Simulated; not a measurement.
**Run report: TiCd, band-structure calculation**

- system: TiCd (P4/nmm, 4 atoms in the cell)
- method: DFT PBE, scalar-relativistic, plane waves, PAW, no spin polarisation

The structure derives from an entry of the Crystallography Open Database. Figures and captions count atoms from 1; the log counts them from 0 in places.

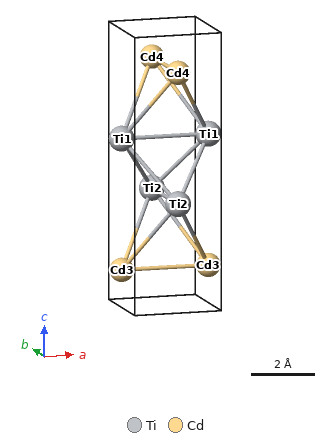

*The structure as given in the input (ball-and-stick view of the cell of the calculation, seen slightly off an axis; atoms are numbered from 1 in the order of the input).*

Near neighbours in the crystal (not all of them lie inside the picture): Ti has 4 Cd at 3.11 Å and 8 Ti at 2.84 to 2.91 Å; Cd has 8 Cd at 2.91 to 3.21 Å and 4 Ti at 3.11 Å.

Summary:

| quantity | value |
| --- | --- |
| outcome | converged |
| space group (tolerance 0.01 Å) | P4/nmm (129) |
| electrons treated | 64 |
| free energy | −21508.4978 eV |
| Fermi energy | 14.301 eV |
| gap on the k-point mesh | none (metallic) |
| pressure | 0.01 GPa |
| largest force (length of the vector) | 0.004 eV/Å |
| hardware | 1 thread of AMD EPYC (Zen 3), 64 GiB of memory available, shared host |
| wall time | 67 s |
| peak memory | 0.95 GiB |

Input file:
```yaml
crystal:
  lattice:
    - [2.9068879476, 0.0, 0.0]
    - [0.0, 2.9068879476, 0.0]
    - [0.0, 0.0, 9.0893787203]
  atoms:
    - { symbol: Ti, position: [0.0, 0.5, 0.6076420744] }
    - { symbol: Ti, position: [0.5, 0.0, 0.3923579256] }
    - { symbol: Cd, position: [0.0, 0.5, 0.1353734113] }
    - { symbol: Cd, position: [0.5, 0.0, 0.8646265887] }
basis:
  ecutwfc: 420
kpoints:
  mp_grid: { grid: [14, 14, 6] }
  band_path:
    path:
      - [[0.0, 0.0, 0.0], [0.0, 0.5, 0.0], [0.5, 0.5, 0.0], [0.0, 0.0, 0.0], [0.0, 0.0, 0.5], [0.0, 0.5, 0.5], [0.5, 0.5, 0.5], [0.0, 0.0, 0.5]]
      - [[0.0, 0.5, 0.0], [0.0, 0.5, 0.5]]
      - [[0.5, 0.5, 0.0], [0.5, 0.5, 0.5]]
    npoints: 14
hamiltonian:
  xc: pbe
scf:
  occupations: { method: gaussian, width: 0.1 }
  n_extra_bands: 10
output:
  forces: true
  stress: true
  eigenvalues: true
  populations: true
  dos: { projected: true, de: 0.02, nscf_kmesh: { grid: [21, 21, 9] } }
  bader: true
  write_density: true
  write_potential: true
  elf: true
  volumetric_format: npy
```

Command:
```bash
dft run input.yaml --threads 1 --pin off --max-ram 2560MiB --backend cpu --events-out ev --progress --plain --runs-dir out
```

Output:
```
scf.n_extra_bands = 10 over 32 filled bands (N_el = 64.0): the run solves 42 bands
Engine: dft, x86_64-unknown-linux-gnu
Pseudopotentials: kind: paw
Pseudopotential: Ti, paw, valence charge 12, recommended cutoff 420 eV (normal), Ti.paw
Pseudopotential: Cd, paw, valence charge 20, recommended cutoff 420 eV (normal), Cd.paw
Functional definition: PBE
  parameter kappa = 0.804
  parameter beta = 0.06672455060314922
  exchange = pbe_x(kappa = kappa, mu = beta*pi^2/3)
  correlation = pbe_c(beta = beta)
Crystal: 4 atoms, lattice volume = 76.805 Å³
Basis set: ecut = 420 eV, 1483 PW (Γ), exchange–correlation on 40×40×128 points (8 copies of the dense FFT grid, shifted against one another)
Bands: 42, of which v1, the nominal top of the filled ones, is band 32 counted from 1 (31 counted from 0)
Symmetry: 16 space group operations
Space group: P4/nmm (ITA 129), of the structure as read, at distance tolerance 4.3e-5 Å
k-points: 144 of 1176
Non-local potential: Ti, projectors of the file, l = 0: 3, l = 1: 2, l = 2: 3, l = 3: 1
Non-local potential: Cd, projectors of the file, l = 0: 3, l = 1: 2, l = 2: 2, l = 3: 1
PAW form: soft (Blöchl's): semilocal exchange-correlation on the pseudo side does not see the compensation charge
PAW one-centre angular grid: Ti, 590 points (default); XC on 64 Gauss nodes
PAW one-centre angular grid: Cd, 590 points (default); XC on 64 Gauss nodes
Initial density: superposition of atomic densities (neutral atoms: chi_scale 0, normalization atom), corrected by the library's trained network
Initial wavefunctions: pseudopotential atomic-orbital guess
Functional: x = pbe(κ = 0.804, μ = 0.2195149727645171), c = pbe(β = 0.06672455060314922)
SCF iter   1: F=—  HF=-21508.498556 eV  |F-HF|=—  |Δ(HF+E_count)|=         —  Δρ=4.67e-3  dr2=1.70e-2  ethr=1.77e-3  ⟨swp⟩=5.4  Hψ=19498  notcnv=0
preconditioner: auto → Kerker (q_TF=auto, 2.647 Å⁻¹)  [metal: Δε(μ)=0.008 eV  Ē_g=8.782 eV  σ=0.100 eV  W_gap=0.05  n_scr=26 (ndim 8)  ℏωp=24.0 eV  f_vac=0.000  D(μ)=3.26/eV (n_scr^D=28)]
SCF iter   2: F=—  HF=-21508.498140 eV  |F-HF|=—  |Δ(HF+E_count)|=   4.17e-4  Δρ=2.61e-3  dr2=5.26e-3  ethr=2.65e-5  ⟨swp⟩=1.3  Hψ=7257  notcnv=0  defer=1
SCF iter   3: F=—  HF=-21508.497852 eV  |F-HF|=—  |Δ(HF+E_count)|=   2.87e-4  Δρ=5.63e-4  dr2=3.28e-4  ethr=8.21e-6  ⟨swp⟩=2.0  Hψ=6375  notcnv=0  defer=1
SCF iter   4: F=—  HF=-21508.497825 eV  |F-HF|=—  |Δ(HF+E_count)|=   2.74e-5  Δρ=1.74e-4  dr2=2.14e-5  ethr=5.13e-7  ⟨swp⟩=2.0  Hψ=7976  notcnv=0  defer=1
SCF iter   5: F=—  HF=-21508.497793 eV  |F-HF|=—  |Δ(HF+E_count)|=   3.19e-5  Δρ=4.44e-5  dr2=1.17e-6  ethr=3.35e-8  ⟨swp⟩=2.0  Hψ=7975  notcnv=0  defer=1
SCF iter   6: F=—  HF=-21508.497793 eV  |F-HF|=—  |Δ(HF+E_count)|=   6.22e-8  Δρ=1.09e-5  dr2=1.86e-7  ethr=1.83e-9  ⟨swp⟩=2.5  Hψ=9665  notcnv=0  defer=1
SCF iter   7: F=-21508.497793 eV  HF=-21508.497793 eV  |F-HF|=6.88e-9  |Δ(HF+E_count)|=   1.08e-9  Δρ=2.26e-6  dr2=1.04e-8  ethr=1.56e-10  ⟨swp⟩=9.8  Hψ=30487  notcnv=0
SCF 1 converged in 7 iterations: F = -21508.497793 eV  dr2 = 1.04e-8
  greatest PAW one-centre occupation: 1.000 electrons in one spin orbital (limit 2), on the Cd atom at site 3 (counted from 0), in its partial waves of l = 0
NSCF: frozen V_eff on 129 k-points
NSCF: frozen V_eff on 330 k-points
SCF converged after 7 iterations
Free energy (F): -21508.497793 eV
Harris-Foulkes:  -21508.497793 eV  (|F-HF|=6.88e-9)
Internal energy: -21508.481432 eV  (E = F + TS)
E sigma→0 (E₀):  -21508.489613 eV
Entropy (-TS):   -0.016361 eV (-4.090 meV/atom)
Fermi energy:    14.300803 eV
--- Per-component energies (eV) ---
  E_band       = -1094.494175
  E_kinetic    = 1553.032434
  E_local      = -7977.003948  (includes V_loc(G=0)·N_el)
  E_nonlocal   = 79.645185
  E_hartree    = 3677.108372
  E_xc         = -549.869225
  E_vxc        = -689.200046  (∫ρ·V_xc dr)
  E_paw        = -10257.495545  (= ΣΔE_a)
  E_vpaw       = -1415.186305  (= ΣTr[D̂ρ^β])
  E_aug_tail   = 0.000248  (compensation charges beyond the density's cutoff)
  E_ewald      = -8033.898954
  E_smearing   = -0.016361  (= −TS)
  E_closure    = -0.000000  (closes the sum)
  Σ components = -21508.497793   (vs F -21508.497793, Δ=0.00e0)
--- Forces (eV/Å), atoms counted from 1 ---
  atom   1  Ti     0.00000000     0.00000000    -0.00324597
  atom   2  Ti     0.00000000     0.00000000     0.00324597
  atom   3  Cd     0.00000000     0.00000000     0.00395990
  atom   4  Cd     0.00000000     0.00000000    -0.00395990
  max |Σ_I F_I| component: 8.67e-19 eV/Å
--- Stress (GPa, compression-positive) ---
       -0.009950       0.000000       0.000000
        0.000000      -0.009950       0.000000
        0.000000       0.000000       0.036105
  P = ⅓ Tr σ = 0.0054 GPa (0.054 kbar)
--- Band table (eV; the first three rows and the last of 144) ---
  k-point 0: bands = ["-88.6340", "-88.6328", "-49.6676", "-49.6676", "-49.6637", "-49.6637", "-49.6588", "-49.6439", "-42.6593", "-42.5547", "-19.0260", "-18.7630", "-18.7630", "-18.6706", "-18.6109", "-18.6109", "4.4236", "4.6237", "4.7263", "5.0955", "5.6240", "5.6240", "5.9776", "5.9776", "6.0191", "6.0253", "6.1001", "8.3920", "9.4210", "12.3346", "12.8227", "13.8896", "14.2982", "15.4680", "15.4680", "16.2701", "16.7086", "17.0091", "17.0091", "17.3709", "18.2701", "24.0340"]
  k-point 1: bands = ["-88.6340", "-88.6328", "-49.6676", "-49.6676", "-49.6637", "-49.6637", "-49.6588", "-49.6439", "-42.6593", "-42.5547", "-19.0260", "-18.7630", "-18.7630", "-18.6706", "-18.6109", "-18.6109", "4.4236", "4.6236", "4.7267", "5.0950", "5.6241", "5.6241", "5.9776", "5.9776", "6.0191", "6.0525", "6.1001", "8.1539", "9.7722", "12.2295", "12.8229", "13.7366", "14.2980", "15.4701", "15.4701", "16.2390", "16.7086", "17.0046", "17.0046", "17.3709", "18.5877", "24.1090"]
  k-point 2: bands = ["-88.6340", "-88.6328", "-49.6676", "-49.6676", "-49.6637", "-49.6637", "-49.6588", "-49.6439", "-42.6593", "-42.5547", "-19.0260", "-18.7630", "-18.7630", "-18.6706", "-18.6109", "-18.6109", "4.4237", "4.6235", "4.7275", "5.0941", "5.6241", "5.6241", "5.9775", "5.9775", "6.0191", "6.1001", "6.1132", "7.8328", "10.4324", "11.8710", "12.8232", "13.4865", "14.2976", "15.4742", "15.4742", "16.1999", "16.7087", "16.9954", "16.9954", "17.3709", "19.2538", "23.5923"]
  k-point 143: bands = ["-88.6274", "-88.6274", "-49.7132", "-49.7132", "-49.7072", "-49.7072", "-49.6434", "-49.6434", "-42.5261", "-42.5261", "-19.1197", "-19.1197", "-18.8727", "-18.8727", "-18.7698", "-18.7698", "4.6376", "4.6376", "4.8623", "4.8623", "5.5276", "5.5276", "5.8822", "5.8822", "6.4937", "6.4937", "12.1660", "12.1660", "13.1030", "13.1030", "14.1433", "14.1433", "16.3061", "16.3061", "16.8540", "16.8540", "17.2783", "17.2783", "17.8387", "17.8387", "18.1024", "18.1024"]
--- Löwdin populations: 4 sites ---
  site symbol       q [e]
     0     Ti     12.0040
     1     Ti     12.0040
     2     Cd     19.3153
     3     Cd     19.3153
  spilling = 0.021273 (of n_electrons = 64.000000)
--- Bader charges: 4 sites ---
  site symbol  charge [e]  shift [e] shared [e]
     0     Ti      0.3984     0.0000     0.3445
     1     Ti      0.3984     0.0000     0.3445
     2     Cd     -0.3442     0.0000    -0.3445
     3     Cd     -0.3442     0.0000    -0.3445
  maxima off the nuclei: 2, with 0.1084 electrons
  on the straight line to a nucleus their density falls by 8.7e-4 of itself; PAW files or a low cutoff
  can make one that falls by little (a run on other files and one at a higher cutoff tell): if they did, read the shared
  charge, to which what the maxima have on the atom's side is counted
  estimated error of the sums over rays = 4.8e-4 e
```

File bader_charges.tsv:
```
# site	symbol	x_ang	y_ang	z_ang	partial_charge_e	electrons	volume_ang3	relative_density_drop	shared_charge_e	partial_wave_shift_e
# quadrature_error_electrons = 4.8e-4
0	Ti	0.0000	1.4534	5.5231	0.39841	21.60159	15.95	-	0.34454	0.00000
1	Ti	1.4534	0.0000	3.5663	0.39841	21.60159	15.95	-	0.34454	0.00000
2	Cd	0.0000	1.4534	1.2305	-0.34420	48.34420	22.20	-	-0.34454	0.00000
3	Cd	1.4534	0.0000	7.8589	-0.34420	48.34420	22.20	-	-0.34454	0.00000
-	-	0.0000	0.0000	4.5447	-0.05422	0.05422	0.25	8.74e-4	-	-
-	-	1.4534	1.4534	4.5447	-0.05422	0.05422	0.25	8.74e-4	-	-
```

File populations.tsv:
```
# site	symbol	l	j	q
# orbitals = lowdin
# n_electrons = 64.000000
# spilling = 0.021273
0	Ti	0_3S	-	1.944906
0	Ti	0_4S	-	0.999132
0	Ti	1_3P	-	5.990511
0	Ti	2_3D	-	3.069442
1	Ti	0_3S	-	1.944906
1	Ti	0_4S	-	0.999132
1	Ti	1_3P	-	5.990511
1	Ti	2_3D	-	3.069442
2	Cd	0_4S	-	1.996875
2	Cd	0_5S	-	1.359931
2	Cd	1_4P	-	5.998395
2	Cd	2_4D	-	9.960084
3	Cd	0_4S	-	1.996875
3	Cd	0_5S	-	1.359931
3	Cd	1_4P	-	5.998395
3	Cd	2_4D	-	9.960084
```

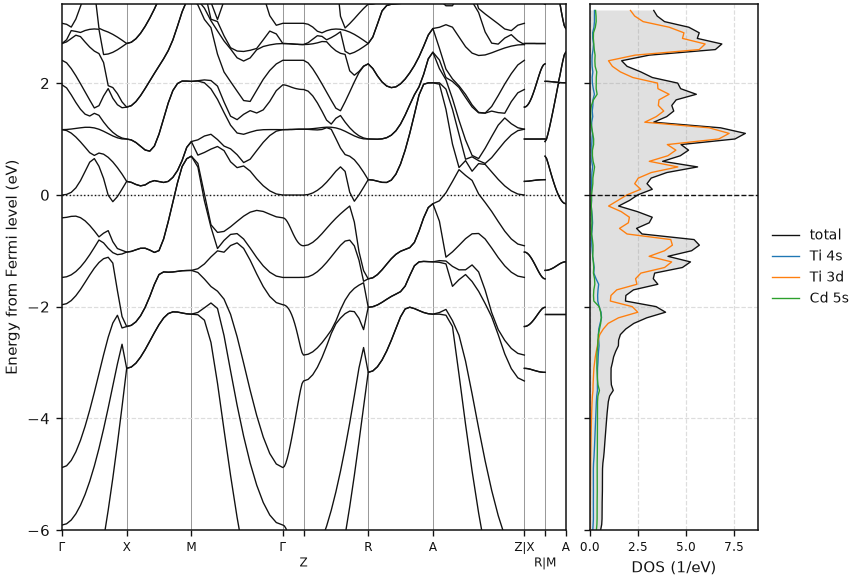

*Band structure along Γ–X–M–Γ–Z–R–A–Z|X–R|M–A and density of states (projected on Löwdin-orthogonalised atomic shells), with energies from the Fermi level.*

Bands cross the Fermi level: a metal at this level of theory.

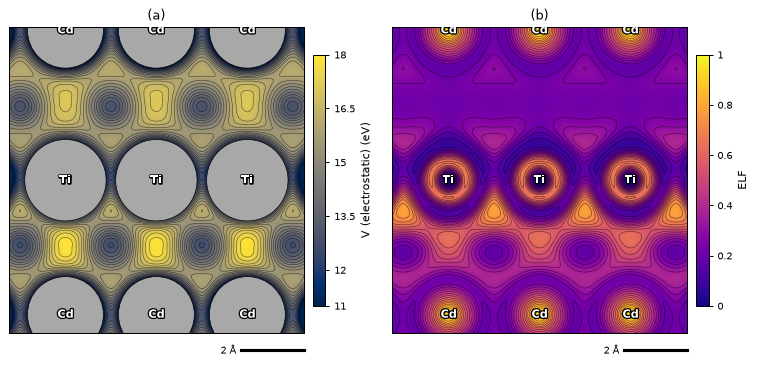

*(a) electrostatic potential (local pseudopotential plus Hartree) felt by an electron; (b) ELF on the (100) plane of the conventional cell. Grey discs, where drawn, cover atomic cores.*

The plane passes through Ti and Cd nuclei. Cd–Cd (2.91 Å): the ELF is about 0.20 at the midpoint (no shared electron pair). Ti–Ti (2.91 Å): the ELF is about 0.25 at the midpoint; no shared electron pair.  The strong features right at Ti and Cd lie inside the PAW spheres (semicore, d or f shells) and say nothing about bonding. Outside the cores the potential energy rises away from the atoms and is highest about 2.1 Å from the nearest atoms; outside the discs it spans about 7 eV, and its zero is arbitrary. The fields are those of the smooth PAW valence density.

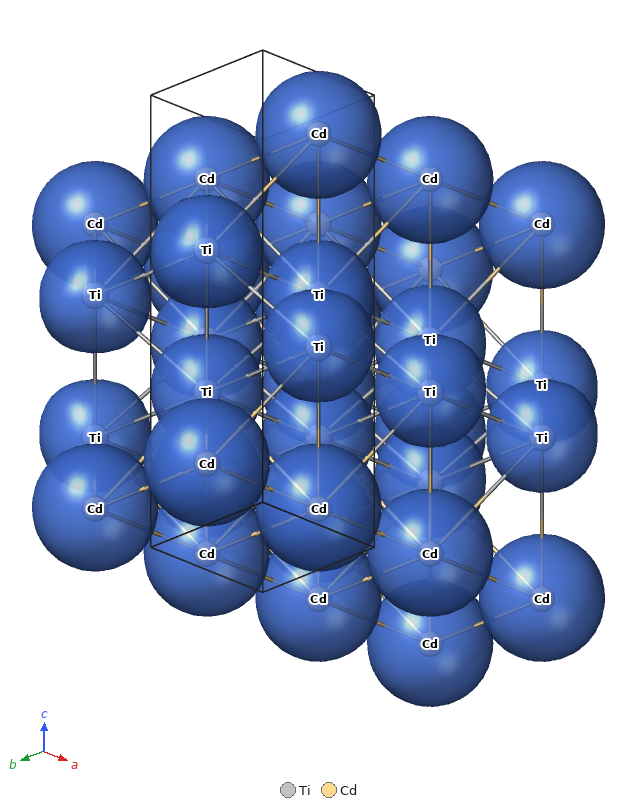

*Isosurface of the valence charge density (pseudo) at 0.3 e/Å³ (blue), seen at an oblique angle. Sticks mark near contacts. The outline is the cell set on symmetry axes.*

At this value the density breaks into separate islands; it holds about 85 % of the electrons treated as valence (semicore included). It is pinched off along the Ti–Ti (2.84 Å), Cd–Cd (2.91 Å), Ti–Cd (3.11 Å) and Ti–Ti (2.91 Å) contacts. On the grid the lowest density along these lines, outside the cores, is 0.22 e/Å³ (Ti–Ti, 2.84 Å), 0.21 e/Å³ (Cd–Cd, 2.91 Å), 0.15 e/Å³ (Ti–Cd, 3.11 Å) and 0.19 e/Å³ (Ti–Ti, 2.91 Å).
